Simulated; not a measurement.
# WC: a test of stability by relaxation and further scans, part 2 of 2

This session takes WC and sets out to relax the cell, break the symmetry and see whether a relaxation comes back and disturb the structure and relax it again.

DFT r2SCAN, scalar-relativistic, plane waves, PAW.

**5. The disturbance**

All atoms moved at random, sigma 0.02 Å a component. Displacements in the unstrained cell, with the mean shift removed:

```tsv
atom	ux (Å)	uy (Å)	uz (Å)
W1	0.011	0.000	0.011
C2	-0.011	0.000	-0.011
```

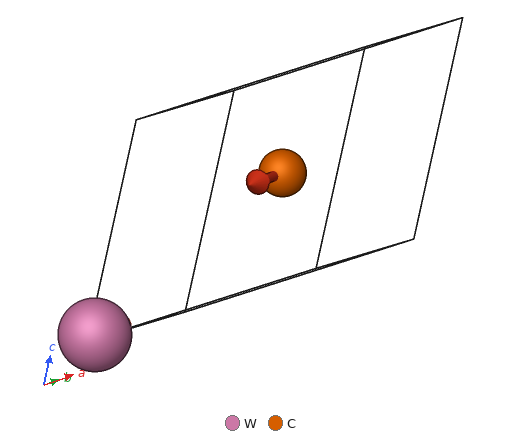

The displacements as arrows, enlarged. Each atom of the cell is drawn once.

**6. Single point of the disturbed structure**

input.yaml

```yaml
crystal:
  lattice:
    - [0.0, 2.1824154775, 2.1824154775]
    - [2.1824154775, 0.0, 2.1824154775]
    - [2.1824154775, 2.1824154775, 0.0]
  atoms:
    - { symbol: W, position: [-0.0001055337, 0.0050195543, 0.000153147] }
    - { symbol: C, position: [0.5001055337, 0.4949804457, 0.499846853] }
basis:
  ecutwfc: 500
kpoints:
  mp_grid: { grid: [14, 14, 14] }
hamiltonian:
  xc: r2scan
scf:
  occupations: { method: gaussian, width: 0.15 }
output:
  forces: true
  stress: true
  eigenvalues: true
```

Run with:

```sh
> dft run input.yaml --threads 1 --pin off --max-ram 2560MiB --backend cpu --events-out ev --progress --plain --runs-dir out
```

Standard output, cut to the lines that bear on the results:

```text
Warning: RAYON_NUM_THREADS=1 ignored (pool sized by the plan → 1); use --threads N
[...]
Pseudopotentials: kind: paw
Pseudopotential: W, paw, valence charge 14, recommended cutoff 500 eV (meta_gga), W.paw
Pseudopotential: C, paw, valence charge 4, recommended cutoff 500 eV (meta_gga), C.paw
Functional definition: r2SCAN
[...]
Crystal: 2 atoms, lattice volume = 20.789 Å³
Basis set: ecut = 500 eV, 531 PW (Γ), exchange–correlation on 96×96×96 points (64 copies of the dense FFT grid, shifted against one another)
Bands: 13, of which v1, the nominal top of the filled ones, is band 9 counted from 1 (8 counted from 0)
Symmetry: 1 space group operations
Space group: P1 (ITA 1), of the structure as read, at distance tolerance 2.7e-5 Å
k-points: 1376 of 2744 (time reversal used)
[...]
SCF iter   1: F=—  HF=-10648.274635 eV  |F-HF|=—  |Δ(HF+E_count)|=         —  Δρ=6.50e-3  dr2=3.44e-3  dr2_τ=1.85e-1  ethr=1.77e-3  ⟨swp⟩=5.0  Hψ=221178  notcnv=0  defer=1206
[...]
SCF iter   7: F=-10648.335700 eV  HF=-10648.335700 eV  |F-HF|=4.00e-9  |Δ(HF+E_count)|=   6.30e-9  Δρ=1.31e-5  dr2=1.71e-8  dr2_τ=2.75e-9  ethr=5.56e-10  ⟨swp⟩=9.1  Hψ=108922  notcnv=0
[...]
SCF converged after 7 iterations
Free energy (F): -10648.335700 eV
[...]
E sigma→0 (E₀):  -10648.329059 eV
Entropy (-TS):   -0.013282 eV (-6.641 meV/atom)
Fermi energy:    22.108911 eV
[...]
--- Forces (eV/Å), atoms counted from 1 ---
  atom   1  W     -0.13703672    -0.00124581    -0.13003916
  atom   2  C      0.13706981     0.00124600     0.13007093
[...]
--- Stress (GPa, compression-positive) ---
        0.333001      -0.000623      -0.064332
       -0.000623       0.032668      -0.000592
       -0.064332      -0.000592       0.303808
  P = ⅓ Tr σ = 0.2232 GPa (2.232 kbar)
--- Band table (eV; the first three rows and the last of 1376) ---
  k-point 0: bands = ["-55.2615", "-18.6359", "-18.6357", "-18.6354", "5.2933", "19.1827", "19.1839", "19.2148", "20.7076", "20.8565", "20.9755", "21.2296", "21.3432", "29.2376", "32.6181", "46.0911", "46.0915"]
[...]
```

It took 4.3 min on 1 thread of Intel Xeon at 2.50GHz (Skylake/Cascade Lake), shared host; peak memory 1 GiB.

**7. The reference: the undisturbed cell on the scan's mesh**

input.yaml

```yaml
crystal:
  lattice:
    - [0.0, -2.1824154775, -2.1824154775]
    - [0.0, 2.1824154775, -2.1824154775]
    - [4.3648309551, 0.0, 0.0]
  atoms:
    - { symbol: W, position: [0.5, 0.5, 0.5] }
    - { symbol: W, position: [0.0, 1.0, 0.0] }
    - { symbol: C, position: [0.5, 0.5, 0.0] }
    - { symbol: C, position: [0.0, 0.0, 0.5] }
basis:
  ecutwfc: 500
kpoints:
  mp_grid: { grid: [12, 12, 8] }
hamiltonian:
  xc: r2scan
scf:
  occupations: { method: gaussian, width: 0.15 }
output:
  forces: true
  stress: true
  eigenvalues: true
```

Run with:

```sh
> dft run input.yaml --threads 1 --pin off --max-ram 2560MiB --backend cpu --events-out ev --progress --plain --runs-dir out
```

Standard output, cut to the lines that bear on the results:

```text
Warning: RAYON_NUM_THREADS=1 ignored (pool sized by the plan → 1); use --threads N
[...]
[... 4 set-up lines as earlier in the session ...]
[...]
Crystal: 4 atoms, lattice volume = 41.579 Å³
Basis set: ecut = 500 eV, 1055 PW (Γ), exchange–correlation on 96×96×128 points (64 copies of the dense FFT grid, shifted against one another)
Bands: 22, of which v1, the nominal top of the filled ones, is band 18 counted from 1 (17 counted from 0)
Symmetry: 32 space group operations
Space group: Fm-3m (ITA 225), of the structure as read, at distance tolerance 3.5e-5 Å
k-points: 140 of 1152
[...]
SCF iter   1: F=—  HF=-21296.568567 eV  |F-HF|=—  |Δ(HF+E_count)|=         —  Δρ=6.49e-3  dr2=6.31e-3  dr2_τ=3.68e-1  ethr=1.77e-3  ⟨swp⟩=5.2  Hψ=30791  notcnv=0
[...]
SCF iter   8: F=-21296.691082 eV  HF=-21296.691082 eV  |F-HF|=1.41e-9  |Δ(HF+E_count)|=   4.14e-8  Δρ=5.00e-6  dr2=1.03e-8  dr2_τ=5.85e-10  ethr=2.78e-10  ⟨swp⟩=9.6  Hψ=14641  notcnv=0
[...]
SCF converged after 8 iterations
Free energy (F): -21296.691082 eV
[...]
E sigma→0 (E₀):  -21296.682850 eV
Entropy (-TS):   -0.016464 eV (-4.116 meV/atom)
Fermi energy:    22.119044 eV
[...]
--- Forces (eV/Å), atoms counted from 1 ---
  atom   1  W     -0.00000000     0.00000000     0.00000000
  atom   2  W      0.00000000     0.00000000     0.00000000
  atom   3  C      0.00000000     0.00000000    -0.00000000
  atom   4  C      0.00000000     0.00000000    -0.00000000
[...]
--- Stress (GPa, compression-positive) ---
       -1.155857      -0.000000       0.000000
       -0.000000       0.518472       0.000000
        0.000000      -0.000000       0.518472
  P = ⅓ Tr σ = -0.0396 GPa (-0.396 kbar)
--- Band table (eV; the first three rows and the last of 140) ---
[... band rows left out ...]
[...]
```

Run time: 48 s. Hardware: 1 thread of Intel Xeon at 2.50GHz (Skylake/Cascade Lake), shared host; peak memory 0.51 GiB.

The cell is repeated 2 times, 4 atoms in all. Reference values: F = -21296.6911 eV; pressure -0.04 GPa; largest force 0.000 eV/Å; gap on the mesh none (metal).

**8. The disturbance**

A zone-boundary wave of random shape, sigma 0.1 Å. Displacements in the unstrained cell, with the mean shift removed:

```tsv
atom	ux (Å)	uy (Å)	uz (Å)
W1	-0.059	0.101	0.245
W2	0.059	-0.101	-0.245
C3	-0.031	0.001	-0.184
C4	0.031	-0.001	0.184
```

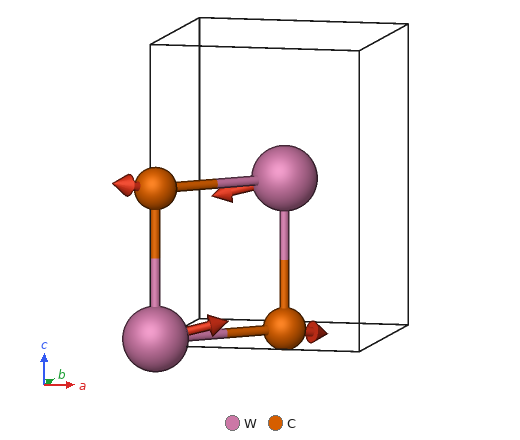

The displacements as arrows, enlarged. Each atom of the cell is drawn once.

**9. Single point of the disturbed structure**

input.yaml

```yaml
crystal:
  lattice:
    - [0.0, -2.1824154775, -2.1824154775]
    - [0.0, 2.1824154775, -2.1824154775]
    - [4.3648309551, 0.0, 0.0]
  atoms:
    - { symbol: W, position: [0.4206068982, 0.4670570802, 0.4864161117] }
    - { symbol: W, position: [0.0793931018, 1.0329429198, 0.0135838883] }
    - { symbol: C, position: [0.5419128244, 0.5424364263, -0.0071377857] }
    - { symbol: C, position: [-0.0419128244, -0.0424364263, 0.5071377857] }
basis:
  ecutwfc: 500
kpoints:
  mp_grid: { grid: [12, 12, 8] }
hamiltonian:
  xc: r2scan
scf:
  occupations: { method: gaussian, width: 0.15 }
output:
  forces: true
  stress: true
  eigenvalues: true
```

Run with:

```sh
> dft run input.yaml --threads 1 --pin off --max-ram 2560MiB --backend cpu --events-out ev --progress --plain --runs-dir out
```

Standard output, cut to the lines that bear on the results:

```text
Warning: RAYON_NUM_THREADS=1 ignored (pool sized by the plan → 1); use --threads N
[...]
[... 4 set-up lines as earlier in the session ...]
[...]
Crystal: 4 atoms, lattice volume = 41.579 Å³
Basis set: ecut = 500 eV, 1055 PW (Γ), exchange–correlation on 96×96×128 points (64 copies of the dense FFT grid, shifted against one another)
Bands: 22, of which v1, the nominal top of the filled ones, is band 18 counted from 1 (17 counted from 0)
Symmetry: 2 space group operations
Space group: P-1 (ITA 2), of the structure as read, at distance tolerance 3.5e-5 Å
k-points: 580 of 1152
[...]
SCF iter   1: F=—  HF=-21296.334396 eV  |F-HF|=—  |Δ(HF+E_count)|=         —  Δρ=1.10e-2  dr2=2.86e-2  dr2_τ=3.88e-1  ethr=1.77e-3  ⟨swp⟩=5.1  Hψ=57986  notcnv=0
[...]
SCF iter   8: F=-21296.474260 eV  HF=-21296.474260 eV  |F-HF|=2.55e-9  |Δ(HF+E_count)|=   6.69e-8  Δρ=7.33e-6  dr2=2.23e-8  dr2_τ=7.97e-10  ethr=2.78e-10  ⟨swp⟩=6.0  Hψ=53657  notcnv=0
[...]
SCF converged after 8 iterations
Free energy (F): -21296.474260 eV
[...]
E sigma→0 (E₀):  -21296.465332 eV
Entropy (-TS):   -0.017855 eV (-4.464 meV/atom)
Fermi energy:    21.618244 eV
[...]
--- Forces (eV/Å), atoms counted from 1 ---
  atom   1  W     -0.23034618    -0.33159051    -1.90843197
  atom   2  W      0.23034618     0.33159051     1.90843197
  atom   3  C     -0.21052477    -0.74758751    -0.02308778
  atom   4  C      0.21052477     0.74758751     0.02308778
[...]
--- Stress (GPa, compression-positive) ---
        0.694567       2.133329       3.924016
        2.133328      -0.860211       3.228027
        3.924016       3.228027      15.371430
  P = ⅓ Tr σ = 5.0686 GPa (50.686 kbar)
--- Band table (eV; the first three rows and the last of 580) ---
[... band rows left out ...]
[...]
```

It took 2.3 min on 1 thread of Intel Xeon at 2.50GHz (Skylake/Cascade Lake), shared host; peak memory 0.82 GiB.

**10. The disturbance**

Cell sheared at random, sigma 0.06, atoms nudged by 0.01 Å. Displacements in the unstrained cell, with the mean shift removed:

```tsv
atom	ux (Å)	uy (Å)	uz (Å)
W1	0.000	-0.006	-0.003
C2	0.000	0.006	0.003
```

Strain (xx, yy, zz, yz, xz, xy; engineering shear): (0.0897, 0.0029, -0.0925, -0.0131, 0.0545, 0.1218).

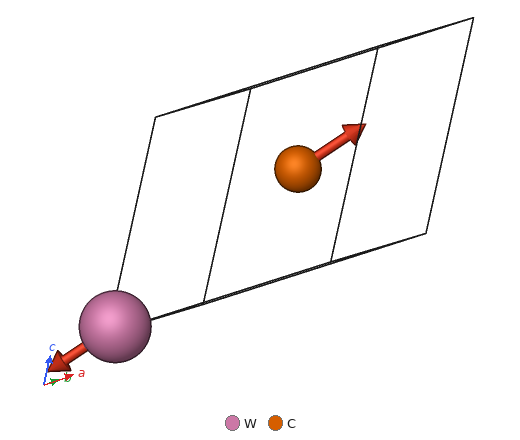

The displacements as arrows, enlarged. Each atom of the cell is drawn once.

**11. The disturbed cell, one point**

input.yaml

```yaml
crystal:
  lattice:
    - [0.192382465, 2.1743479338, 1.9661789319]
    - [2.4376062697, 0.1185563232, 2.0400050737]
    - [2.5109627436, 2.3215305496, 0.0451998492]
  atoms:
    - { symbol: W, position: [-0.0019574791, 0.0008024898, -0.0006666111] }
    - { symbol: C, position: [0.5019574791, 0.4991975102, 0.5006666111] }
basis:
  ecutwfc: 500
kpoints:
  mp_grid: { grid: [14, 14, 14] }
hamiltonian:
  xc: r2scan
scf:
  occupations: { method: gaussian, width: 0.15 }
output:
  forces: true
  stress: true
  eigenvalues: true
```

Run with:

```sh
> dft run input.yaml --threads 1 --pin off --max-ram 2560MiB --backend cpu --events-out ev --progress --plain --runs-dir out
```

Standard output, cut to the lines that bear on the results:

```text
Warning: RAYON_NUM_THREADS=1 ignored (pool sized by the plan → 1); use --threads N
[...]
[... 4 set-up lines as earlier in the session ...]
[...]
Crystal: 2 atoms, lattice volume = 20.529 Å³
Basis set: ecut = 500 eV, 533 PW (Γ), exchange–correlation on 96×96×100 points (64 copies of the dense FFT grid, shifted against one another)
Bands: 13, of which v1, the nominal top of the filled ones, is band 9 counted from 1 (8 counted from 0)
[... 2 set-up lines as earlier in the session ...]
k-points: 1376 of 2744 (time reversal used)
[...]
SCF iter   1: F=—  HF=-10647.548171 eV  |F-HF|=—  |Δ(HF+E_count)|=         —  Δρ=9.97e-3  dr2=9.21e-3  dr2_τ=2.22e-1  ethr=1.77e-3  ⟨swp⟩=5.0  Hψ=224280  notcnv=0  defer=1095
[...]
SCF iter   7: F=-10647.615698 eV  HF=-10647.615698 eV  |F-HF|=1.92e-9  |Δ(HF+E_count)|=   4.66e-8  Δρ=9.72e-6  dr2=1.67e-8  dr2_τ=1.17e-9  ethr=5.56e-10  ⟨swp⟩=9.4  Hψ=107546  notcnv=0
[...]
SCF converged after 7 iterations
Free energy (F): -10647.615698 eV
[...]
E sigma→0 (E₀):  -10647.609626 eV
Entropy (-TS):   -0.012144 eV (-6.072 meV/atom)
Fermi energy:    22.182473 eV
[...]
--- Forces (eV/Å), atoms counted from 1 ---
  atom   1  W     -0.00765834     0.04271933     0.12428280
  atom   2  C      0.00764940    -0.04273376    -0.12433456
[...]
--- Stress (GPa, compression-positive) ---
      -21.305738      -0.571442      -4.700552
       -0.571442       6.119870       3.920087
       -4.700553       3.920089      92.656616
  P = ⅓ Tr σ = 25.8236 GPa (258.236 kbar)
--- Band table (eV; the first three rows and the last of 1376) ---
  k-point 0: bands = ["-54.8137", "-18.3486", "-18.2197", "-18.1148", "5.4050", "18.0584", "19.7345", "19.8776", "20.5750", "21.0790", "21.3403", "21.8122", "22.0449", "31.4623", "33.3431", "43.4391", "45.0313"]
[...]
```

Wall time 3.5 min (1 thread of Intel Xeon at 2.50GHz (Skylake/Cascade Lake), shared host); peak memory 1 GiB.

**12. Outcome**

This closing draws on all 2 parts. Changes of volume or cell count from the first structure of part 1.

```
                                                               quantity                                                                      value
                                            relaxed cell (conventional)  a = 4.365 Å, b = 4.365 Å, c = 4.365 Å, α = 90.00°, β = 90.00°, γ = 90.00°
                                                   space group (0.01 Å)                                                            Fm-3m (No. 225)
                                                                 volume                                                              10.39 Å³/atom
formation energy (elements from runs with the same settings, not shown)                                                              +0.32 eV/atom
                    all atoms moved at random, sigma 0.02 A a component                  converged, pressure 0.2 GPa, gap on the mesh none (metal)
                      a zone-boundary wave of random shape, sigma 0.1 A                  converged, pressure 5.1 GPa, gap on the mesh none (metal)
             cell sheared at random, sigma 0.06, atoms nudged by 0.01 A                 converged, pressure 25.8 GPa, gap on the mesh none (metal)
```

What this shows: Relaxation lowered the volume by 1.4 %. The session ran out of time before the planned runs were done. The runs treat W without spin-orbit coupling.
